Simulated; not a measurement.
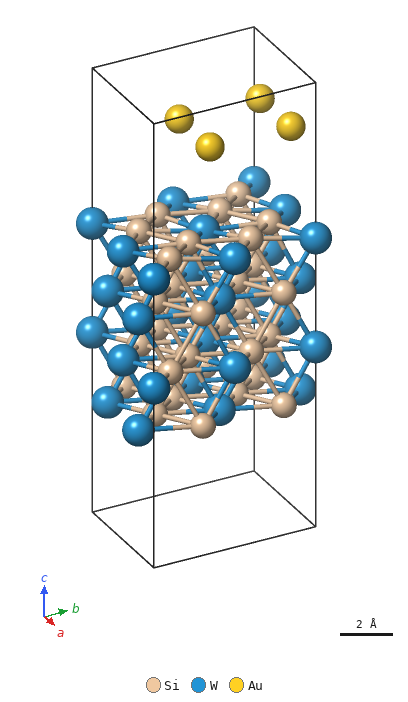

*The input geometry (ball-and-stick view of the 2 × 2 repeat of the cell, with the vacuum cut short, seen slightly off an axis). An atom can appear more than once, as a periodic image.*

## W₄AuSi₈: single-point calculation (part 1 of 2)

The run: single-point calculation of W₄AuSi₈ (slab, 13 atoms in the cell). Method and program: DFT PBEsol, scalar-relativistic, plane waves, PAW, no spin polarisation.

The structure derives from an entry of the Crystallography Open Database. It belongs to a series of runs on one base structure; here: Au lifted by +2.00 A from its best place. Figures and captions count atoms from 1; the log counts them from 0 in places.

**Input file**
```yaml
crystal:
  lattice:
    - [4.5290183165, 0.0, 0.0]
    - [-2.2645091583, 3.9078662618, 0.0]
    - [0.0, 0.0, 25.7935274748]
  atoms:
    - { symbol: Si, position: [0.1655010553, 0.3310021106, 0.3295400371] }
    - { symbol: Si, position: [0.8344989447, 0.6689978894, 0.3295400371] }
    - { symbol: W, position: [0.5, 0.0, 0.3295400371] }
    - { symbol: Si, position: [0.6655010553, 0.3310021106, 0.417333735] }
    - { symbol: Si, position: [0.3344989447, 0.6689978894, 0.417333735] }
    - { symbol: W, position: [0.0, 0.0, 0.417333735] }
    - { symbol: Si, position: [0.166012576, 0.3320251519, 0.5057372137] }
    - { symbol: Si, position: [0.833987424, 0.6679748481, 0.5057372137] }
    - { symbol: W, position: [0.5, 0.0, 0.5038736388] }
    - { symbol: Si, position: [0.6614332966, 0.3228665932, 0.5945089737] }
    - { symbol: Si, position: [0.3385667034, 0.6771334068, 0.5945089737] }
    - { symbol: W, position: [0.0, 0.0, 0.5880120847] }
    - { symbol: Au, position: [0.6614332966, 0.8228665932, 0.7539744396] }
basis:
  ecutwfc: 420
kpoints:
  mp_grid: { grid: [7, 7, 1] }
hamiltonian:
  xc: pbesol
scf:
  occupations: { method: gaussian, width: 0.1 }
output:
  forces: true
  stress: true
  eigenvalues: true
  write_density: true
  write_potential: true
  elf: true
  volumetric_format: npy
efield:
  axis: 3
  dipole_correction: true
  ramp_width: 0.04
```

Machine: 2 threads of Arm Neoverse V2, 24 GiB of memory available, shared host.

Command:
```bash
dft run input.yaml --threads 2 --pin off --max-ram 5120MiB --backend cpu --events-out ev --progress --plain --runs-dir out
```

**Log**
```
Engine: dft, aarch64-unknown-linux-gnu
Pseudopotentials: kind: paw
Pseudopotential: Si, paw, valence charge 4, recommended cutoff 420 eV (normal), Si.paw
Pseudopotential: W, paw, valence charge 14, recommended cutoff 420 eV (normal), W.paw
Pseudopotential: Au, paw, valence charge 19, recommended cutoff 420 eV (normal), Au.paw
Functional definition: PBEsol
  exchange = pbesol_x
  correlation = pbesol_c
Crystal: 13 atoms, lattice volume = 456.514 Å³
Basis set: ecut = 420 eV, 8917 PW (Γ), exchange–correlation on 64×64×360 points (8 copies of the dense FFT grid, shifted against one another)
Bands: 67, of which v1, the nominal top of the filled ones, is band 54 counted from 1 (53 counted from 0)
Symmetry: 1 space group operations
Space group: P1 (ITA 1), of the structure as read, at distance tolerance 7.7e-5 Å
k-points: 25 of 49 (time reversal used)
Non-local potential: Si, projectors of the file, l = 0: 2, l = 1: 2, l = 2: 2
Non-local potential: W, projectors of the file, l = 0: 3, l = 1: 2, l = 2: 2, l = 3: 1
Non-local potential: Au, projectors of the file, l = 0: 3, l = 1: 2, l = 2: 2, l = 3: 1
PAW form: soft (Blöchl's): semilocal exchange-correlation on the pseudo side does not see the compensation charge
PAW frozen core: Si, regenerated for the run's functional, and the local potential with it (the file was generated under x = pbe(κ = 0.804, μ = 0.2195149727645171), c = pbe(β = 0.06672455060314922))
PAW frozen core: W, regenerated for the run's functional, and the local potential with it (the file was generated under x = pbe(κ = 0.804, μ = 0.2195149727645171), c = pbe(β = 0.06672455060314922))
PAW frozen core: Au, regenerated for the run's functional, and the local potential with it (the file was generated under x = pbe(κ = 0.804, μ = 0.2195149727645171), c = pbe(β = 0.06672455060314922))
PAW one-centre angular grid: Si, 110 points (default); XC on 64 Gauss nodes
PAW one-centre angular grid: W, 590 points (default); XC on 64 Gauss nodes
PAW one-centre angular grid: Au, 590 points (default); XC on 64 Gauss nodes
Initial density: superposition of atomic densities (neutral atoms: chi_scale 0, normalization atom), corrected by the library's trained network
Initial wavefunctions: pseudopotential atomic-orbital guess
Functional: x = pbesol(κ = 0.804, μ = 0.12345679012345678), c = pbesol(β = 0.046)
SCF iter   1: F=—  HF=-59001.918508 eV  |F-HF|=—  |Δ(HF+E_count)|=         —  Δρ=6.81e-3  dr2=2.03e0  ethr=1.77e-3  p=-0.131 e·Å  D=-5.18e-2 V/Å  ΔV_dip=1.33 eV  dr2_dipole=1.20e-1  V_vac-E_F(+/−)=5.74/4.40 eV  ⟨swp⟩=11.0  Hψ=9989  notcnv=0
efield: sawtooth ramp at fractional position 0.0218 (placed from the atoms, in the widest stretch of the axis that holds none; the zero of the levels goes with the place), width 0.0400; the density the first Hamiltonian is built on has a dipole p = -0.131 e·Å; the dipole correction subtracts the counter field D = -5.18e-2 V/Å, which shifts the + side's vacuum level by +1.33 eV against the − side's; the planar-averaged density in the ramp window peaks in size at 1.4e-4 e/Å³
preconditioner: auto → LDOS  [metal: Δε(μ)=0.013 eV  Ē_g=6.390 eV  σ=0.100 eV  W_gap=0.07  n_scr=82 (ndim 8)  ℏωp=14.2 eV  f_vac=0.470  D(μ)=5.16/eV (n_scr^D=10)  β→1.0]
SCF iter   2: F=—  HF=-59002.018595 eV  |F-HF|=—  |Δ(HF+E_count)|=   1.00e-1  Δρ=8.95e-3  dr2=5.44e0  ethr=1.77e-3  p=-0.140 e·Å  D=-5.55e-2 V/Å  ΔV_dip=1.43 eV  dr2_dipole=3.94e-1  V_vac-E_F(+/−)=5.67/4.24 eV  ⟨swp⟩=3.3  Hψ=2919  notcnv=0  defer=134  recentre
SCF iter   3: F=—  HF=-59001.775731 eV  |F-HF|=—  |Δ(HF+E_count)|=   2.43e-1  Δρ=2.38e-3  dr2=2.17e-1  ethr=1.77e-3  p=-0.134 e·Å  D=-5.32e-2 V/Å  ΔV_dip=1.37 eV  dr2_dipole=2.50e-2  V_vac-E_F(+/−)=5.76/4.39 eV  ⟨swp⟩=2.9  Hψ=2458  notcnv=0  defer=135
SCF iter   4: F=—  HF=-59001.766225 eV  |F-HF|=—  |Δ(HF+E_count)|=   9.51e-3  Δρ=7.94e-4  dr2=8.27e-3  ethr=2.03e-4  p=-0.137 e·Å  D=-5.41e-2 V/Å  ΔV_dip=1.40 eV  dr2_dipole=2.52e-4  V_vac-E_F(+/−)=5.77/4.37 eV  ⟨swp⟩=1.4  Hψ=1982  notcnv=0  defer=126
SCF iter   5: F=—  HF=-59001.765871 eV  |F-HF|=—  |Δ(HF+E_count)|=   3.54e-4  Δρ=2.89e-4  dr2=2.23e-3  ethr=7.73e-6  p=-0.139 e·Å  D=-5.52e-2 V/Å  ΔV_dip=1.42 eV  dr2_dipole=4.94e-6  V_vac-E_F(+/−)=5.78/4.35 eV  ⟨swp⟩=2.7  Hψ=2574  notcnv=0  defer=126
SCF iter   6: F=—  HF=-59001.765867 eV  |F-HF|=—  |Δ(HF+E_count)|=   3.47e-6  Δρ=8.81e-5  dr2=1.17e-4  ethr=2.08e-6  p=-0.140 e·Å  D=-5.56e-2 V/Å  ΔV_dip=1.43 eV  dr2_dipole=1.42e-5  V_vac-E_F(+/−)=5.78/4.35 eV  ⟨swp⟩=2.0  Hψ=2089  notcnv=0  defer=126
SCF iter   7: F=—  HF=-59001.765856 eV  |F-HF|=—  |Δ(HF+E_count)|=   1.13e-5  Δρ=3.39e-5  dr2=2.54e-5  ethr=1.09e-7  p=-0.141 e·Å  D=-5.57e-2 V/Å  ΔV_dip=1.44 eV  dr2_dipole=2.47e-6  V_vac-E_F(+/−)=5.78/4.34 eV  ⟨swp⟩=2.9  Hψ=2811  notcnv=0  defer=126
SCF iter   8: F=—  HF=-59001.766125 eV  |F-HF|=—  |Δ(HF+E_count)|=   2.69e-4  Δρ=1.17e-5  dr2=2.00e-6  ethr=2.37e-8  p=-0.141 e·Å  D=-5.58e-2 V/Å  ΔV_dip=1.44 eV  dr2_dipole=3.18e-9  V_vac-E_F(+/−)=5.78/4.34 eV  ⟨swp⟩=2.1  Hψ=2301  notcnv=0  defer=126
SCF iter   9: F=—  HF=-59001.766125 eV  |F-HF|=—  |Δ(HF+E_count)|=   4.62e-7  Δρ=3.64e-6  dr2=1.81e-7  ethr=1.87e-9  p=-0.141 e·Å  D=-5.59e-2 V/Å  ΔV_dip=1.44 eV  dr2_dipole=4.62e-8  V_vac-E_F(+/−)=5.78/4.34 eV  ⟨swp⟩=2.4  Hψ=2607  notcnv=0  defer=126
SCF iter  10: F=-59001.766125 eV  HF=-59001.766126 eV  |F-HF|=4.21e-8  |Δ(HF+E_count)|=   5.32e-8  Δρ=2.05e-6  dr2=5.47e-8  ethr=9.35e-11  p=-0.141 e·Å  D=-5.59e-2 V/Å  ΔV_dip=1.44 eV  dr2_dipole=9.62e-9  V_vac-E_F(+/−)=5.78/4.34 eV  ⟨swp⟩=27.0  Hψ=16990  notcnv=0
SCF 1 converged in 10 iterations: F = -59001.766125 eV  dr2 = 5.47e-8
  greatest PAW one-centre occupation: 1.001 electrons in one spin orbital (limit 2), on the Au atom at site 12 (counted from 0), in its partial waves of l = 0
```

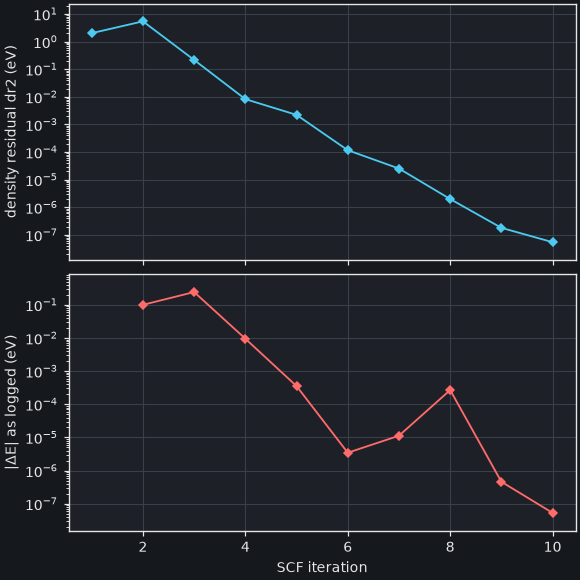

*Convergence of the self-consistent field: density residual dr2 and size of the energy change against the SCF iteration.*

The residual comes down, with one marked jump up, by a factor of about 2.5, at step 2.

```
WARN: The output density's exchange-correlation potential varies sharply where the density is thin. Do not read a vacuum level from v_tot or v_xc, or from such a field of the output density. On a cell that repeats whose density bears no net charge and no dipole along the vacuum's axis use v_es (v_loc + v_h of the components); under efield.dipole_correction with no amplitude use v_es + v_field, which holds any external_charges[].barrier, or the levels of the report's work_function block, which leave it out; under a non-zero efield.amplitude the vacuum is tilted and has no level; on a cell that repeats and bears such a dipole with no correction it is tilted too, and efield.dipole_correction with no amplitude gives each side of its ramp a level where efield: is served; in a cell that repeats whose density bears a net charge (total_charge, or a fill off its count) it is curved and has none; of a slab under crystal.periodic whose density bears no net charge use v_es, which has a level on each side, short of where the two are joined; of another it falls or rises all the way out and has none; of a slab beside external_charges read slab_vacuum_level instead, which it has where they leave it neutral. The grid or the basis barely resolves most such structure, and the values can differ between equally converged runs; as a rule a tighter scf.convergence.dr2_threshold does not remove it. Where the density itself ripples (under the LDA too) a higher basis.ecutwfc lessens it. The files hold the spikes' plane waves up to the density's cutoff. Files: v_tot_of_output_density and the like, and their columns of v_z.tsv (output.write_potential); v_xc_of_output_density and the like, and their columns of v_comp_z.tsv (output.write_potential_components). Measured: with its Gaussian average of σ = 0.25 Å subtracted twice, the exchange-correlation potential is over 0.1 eV at 50 of the grid points where the equally averaged density (valence and model cores) is under 1e-3 e/Å³, and 0.332 eV at the most among them, at an averaged density of 1.8e-8 e/Å³. See output.write_potential in the manual, Limitations
SCF converged after 10 iterations
Free energy (F): -59001.766125 eV
Harris-Foulkes:  -59001.766126 eV  (|F-HF|=4.21e-8)
Internal energy: -59001.728429 eV  (E = F + TS)
E sigma→0 (E₀):  -59001.747277 eV
Entropy (-TS):   -0.037696 eV (-2.900 meV/atom)
Fermi energy:    3.407742 eV
Dipole field:    D = -0.055790 V/Å  (p = -0.140751 e·Å, saw-weighted, corrected)
Work function:   Φ+ = 5.7770 eV   Φ− = 4.3380 eV
Levels:          The Fermi level and band energies are counted from a zero that moves with the ramp; work functions are not
--- Per-component energies (eV) ---
  E_band       = -1927.611467
  E_kinetic    = 2758.615466
  E_local      = -73979.519860  (includes V_loc(G=0)·N_el)
  E_nonlocal   = 296.431595
  E_hartree    = 35755.966933
  E_xc         = -1730.964575
  E_vxc        = -1611.571080  (∫ρ·V_xc dr)
  E_paw        = -47305.254272  (= ΣΔE_a)
  E_vpaw       = -898.962457  (= ΣTr[D̂ρ^β])
  E_aug_tail   = 0.001149  (compensation charges beyond the density's cutoff)
  E_efield     = 0.003926  (sawtooth field / dipole correction)
  E_vefield    = -4.486124  (∫n·V_field dr)
  E_ewald      = 25201.542075
  E_core_change = 1.449133  (= ΣΔE_core)
  E_smearing   = -0.037696  (= −TS)
  E_closure    = 0.000000  (closes the sum)
  Σ components = -59001.766125   (vs F -59001.766125, Δ=0.00e0)
--- Forces (eV/Å), atoms counted from 1 ---
  atom   1  Si     0.00060334    -0.23888165    -0.47660772
  atom   2  Si     0.00022439     0.24018017    -0.47335792
  atom   3  W     -0.00132447     0.00163471     1.95257364
  atom   4  Si    -0.00004963    -0.14789146    -0.51359465
  atom   5  Si     0.00077219     0.14917686    -0.51706813
  atom   6  W      0.00326705    -0.00389158     0.01595596
  atom   7  Si    -0.00199401     0.03363661    -0.03045259
  atom   8  Si     0.00040573    -0.02600987    -0.00884609
  atom   9  W     -0.01032913     0.00423708    -0.02045262
  atom  10  Si    -0.02136125     0.01610557     0.03410790
  atom  11  Si     0.00563462    -0.00440320     0.08865939
  atom  12  W     -0.02906516    -0.05216677     0.39772718
  atom  13  Au     0.05321681     0.02827550    -0.44861487
  max |Σ_I F_I| component: 2.95e-5 eV/Å
--- Stress (GPa, compression-positive) ---
       -3.359048      -0.033818       0.083075
       -0.033818      -1.774992       0.031423
        0.083075       0.031423      -1.400138
  P = ⅓ Tr σ = -2.1781 GPa (-21.781 kbar)
```

The PBEsol single point behind this (13 atoms in its input) took 58 s of wall time on 2 threads of Arm Neoverse V2. The machine was shared, so the time is rough. The program was a development build.
